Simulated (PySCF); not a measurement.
**C2H4NO (SMILES C=CN[O]) at UBP86/pcseg-2**

Aim: the vertical ionisation energy of C2H4NO at UBP86/pcseg-2, from 2 runs. The job is set up through a Python script.

The results are computed with PySCF 2.14.0.

## Step 1: The molecule

The species is C2H4NO (8 atoms), meant as a doublet with charge 0. As SMILES, `C=CN[O]`. Geometry: relaxed at GFN2-xTB.

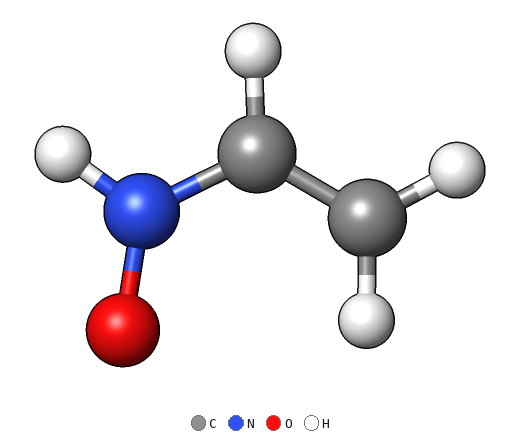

Viewed from a chosen angle; carbon grey, nitrogen blue, oxygen red, hydrogen white.

## Step 2: The energy at UBP86/pcseg-2

Input file job.py:

```python
from pyscf import gto, dft

system = gto.M(
    atom=[
    ('C', (0.124930, 0.855050, -0.849160)),
    ('C', (0.224840, 0.268600, 0.357480)),
    ('N', (-0.247070, -0.976850, 0.620060)),
    ('O', (-0.828460, -1.733170, -0.213050)),
    ('H', (-0.347540, 0.331430, -1.661070)),
    ('H', (0.507460, 1.841150, -1.027330)),
    ('H', (0.690810, 0.754740, 1.202550)),
    ('H', (-0.124970, -1.340950, 1.570510)),
],
    verbose=4,
    basis='pcseg-2',
    max_memory=1860,
    spin=1,
)

mf = dft.UKS(system)
mf.xc = 'bp86'
mf.conv_tol = 1e-10
mf.grids.level = 4
mf.kernel()
if not mf.converged:
    mf = mf.newton().run(mf.mo_coeff, mf.mo_occ)

etot = mf.e_tot
print('E = %.10f Eh' % etot)
```

Run with:

```sh
$ OMP_NUM_THREADS=1 python job.py
```

Standard output:

```text
PySCF version 2.14.0

[INPUT] num. atoms = 8
[INPUT] num. electrons = 31
[INPUT] charge = 0
[INPUT] spin (= nelec alpha-beta = 2S) = 1
[INPUT] symmetry False subgroup None
[INPUT] Mole.unit = angstrom
[INPUT] Symbol           X                Y                Z      unit          X                Y                Z       unit  Magmom
[INPUT]  1 C      0.124930000000   0.855050000000  -0.849160000000 AA    0.236083484742   1.615810322809  -1.604679835936 Bohr   0.0
[INPUT]  2 C      0.224840000000   0.268600000000   0.357480000000 AA    0.424886021847   0.507580437058   0.675539295010 Bohr   0.0
[INPUT]  3 N     -0.247070000000  -0.976850000000   0.620060000000 AA   -0.466894633596  -1.845978964781   1.171743580798 Bohr   0.0
[INPUT]  4 O     -0.828460000000  -1.733170000000  -0.213050000000 AA   -1.565562505157  -3.275216627312  -0.402606150839 Bohr   0.0
[INPUT]  5 H     -0.347540000000   0.331430000000  -1.661070000000 AA   -0.656755417331   0.626311929465  -3.138967373731 Bohr   0.0
[INPUT]  6 H      0.507460000000   1.841150000000  -1.027330000000 AA    0.958960419172   3.479269254243  -1.941372339549 Bohr   0.0
[INPUT]  7 H      0.690810000000   0.754740000000   1.202550000000 AA    1.305441704111   1.426251895254   2.272490151096 Bohr   0.0
[INPUT]  8 H     -0.124970000000  -1.340950000000   1.570510000000 AA   -0.236159073787  -2.534028246736   2.967833775891 Bohr   0.0

nuclear repulsion = 114.32673794952
number of shells = 28
number of NR pGTOs = 252
number of NR cGTOs = 176
basis = pcseg-2
ecp = {}

******** <class 'pyscf.dft.uks.UKS'> ********
method = UKS
initial guess = minao
damping factor = 0
level_shift factor = 0
DIIS = <class 'pyscf.scf.diis.CDIIS'>
diis_start_cycle = 1
diis_space = 8
diis_damp = 0
SCF conv_tol = 1e-10
SCF conv_tol_grad = None
SCF max_cycles = 50
direct_scf = True
direct_scf_tol = 1e-13
number electrons alpha = 16  beta = 15
XC library pyscf.dft.libxc version 7.0.0
    S. Lehtola, C. Steigemann, M. J.T. Oliveira, and M. A.L. Marques.,  SoftwareX 7, 1–5 (2018)
XC functionals = bp86
    A. D. Becke.,  Phys. Rev. A 38, 3098 (1988)
    J. P. Perdew.,  Phys. Rev. B 33, 8822 (1986)
radial grids:
    Treutler-Ahlrichs [JCP 102, 346 (1995); DOI:10.1063/1.469408] (M4) radial grids

becke partition: Becke, JCP 88, 2547 (1988); DOI:10.1063/1.454033
pruning grids: <function nwchem_prune>
grids dens level: 4
symmetrized grids: False
atomic radii adjust function: <function treutler_atomic_radii_adjust>
small_rho_cutoff = 0
Set gradient conv threshold to 1e-05
tot grids = 176184
init E= -209.023112165785
[... the frontier-level lines of each cycle are left out ...]


cycle= 1 E= -208.434965203702  delta_E= 0.588  |g|= 0.615  |ddm|= 1.56
cycle= 2 E= -206.527994996362  delta_E= 1.91  |g|= 2.08  |ddm|=  4.8
cycle= 3 E= -208.496300994559  delta_E= -1.97  |g|= 0.395  |ddm|= 4.65
cycle= 4 E= -208.535137574477  delta_E= -0.0388  |g|= 0.323  |ddm|= 0.616
cycle= 5 E= -208.587558279418  delta_E= -0.0524  |g|= 0.0778  |ddm|= 0.299
cycle= 6 E= -208.589603295976  delta_E= -0.00205  |g|= 0.043  |ddm|= 0.0742
cycle= 7 E= -208.59055047259  delta_E= -0.000947  |g|= 0.0115  |ddm|= 0.0384
cycle= 8 E= -208.590601081035  delta_E= -5.06e-05  |g|= 0.00573  |ddm|= 0.0135
cycle= 9 E= -208.590615274215  delta_E= -1.42e-05  |g|= 0.00125  |ddm|= 0.00449
cycle= 10 E= -208.590616185401  delta_E= -9.11e-07  |g|= 0.000254  |ddm|= 0.0013
cycle= 11 E= -208.59061624612  delta_E= -6.07e-08  |g|= 9.84e-05  |ddm|= 0.000382
cycle= 12 E= -208.59061626023  delta_E= -1.41e-08  |g|= 4.46e-05  |ddm|= 0.000172
cycle= 13 E= -208.590616261383  delta_E= -1.15e-09  |g|= 1.88e-05  |ddm|= 5.44e-05
cycle= 14 E= -208.590616261646  delta_E= -2.63e-10  |g|= 3.73e-06  |ddm|= 3.46e-05
cycle= 15 E= -208.590616261653  delta_E= -7.16e-12  |g|= 1.53e-06  |ddm|= 5.81e-06
Extra cycle  E= -208.590616261646  delta_E= 6.71e-12  |g|= 4.53e-06  |ddm|= 4.67e-06
converged SCF energy = -208.590616261646  <S^2> = 0.75916897  2S+1 = 2.009148
E = -208.5906162616 Eh
```

Wall time 77 s (1 thread of Arm Neoverse V1, shared host); peak memory 1.5 GiB.

## Step 3: The singlet cation, same level

Input file calc.py:

```python
from pyscf import gto, dft

molecule = gto.Mole()
molecule.atom = [
    ('C', (0.124930, 0.855050, -0.849160)),
    ('C', (0.224840, 0.268600, 0.357480)),
    ('N', (-0.247070, -0.976850, 0.620060)),
    ('O', (-0.828460, -1.733170, -0.213050)),
    ('H', (-0.347540, 0.331430, -1.661070)),
    ('H', (0.507460, 1.841150, -1.027330)),
    ('H', (0.690810, 0.754740, 1.202550)),
    ('H', (-0.124970, -1.340950, 1.570510)),
]
molecule.charge = 1
molecule.verbose = 3
molecule.basis = 'pcseg-2'
molecule.max_memory = 1860
molecule.build()

mf = dft.RKS(molecule)
mf.xc = 'bp86'
mf.conv_tol = 1e-10
mf.grids.level = 4
mf.kernel()
if not mf.converged:
    mf = mf.newton().run(mf.mo_coeff, mf.mo_occ)

e_tot = mf.e_tot
print('Final energy', e_tot)
```

Run with:

```sh
$ OMP_NUM_THREADS=1 python calc.py
```

Standard output:

```text
converged SCF energy = -208.28461807833
Final energy -208.2846180783304
```

Run time: 38 s. Hardware: 1 thread of Arm Neoverse V1, shared host; peak memory 1.5 GiB.

## Step 4: What came out

Level: UBP86/pcseg-2.

| quantity | value |
| --- | --- |
| doublet C2H4NO: total energy | -208.59062 Eh |
| doublet C2H4NO: dipole moment | 2.98 D |
| doublet C2H4NO: HOMO energy (highest over α and β) | -4.86 eV |
| doublet C2H4NO: LUMO energy (lowest over α and β) | -3.69 eV |
| doublet C2H4NO: ⟨S²⟩ | 0.759 |
| singlet cation: total energy | -208.28462 Eh |
| singlet cation: HOMO energy | -13.80 eV |
| singlet cation: LUMO energy | -11.83 eV |
| singlet cation: HOMO–LUMO gap | 1.97 eV |
| vertical ionisation energy (to the singlet cation) | 8.327 eV |

What this shows: Removing an electron at fixed nuclei costs 8.33 eV (192 kcal/mol). Only the singlet of the ionised species was computed; a triplet could lie lower.
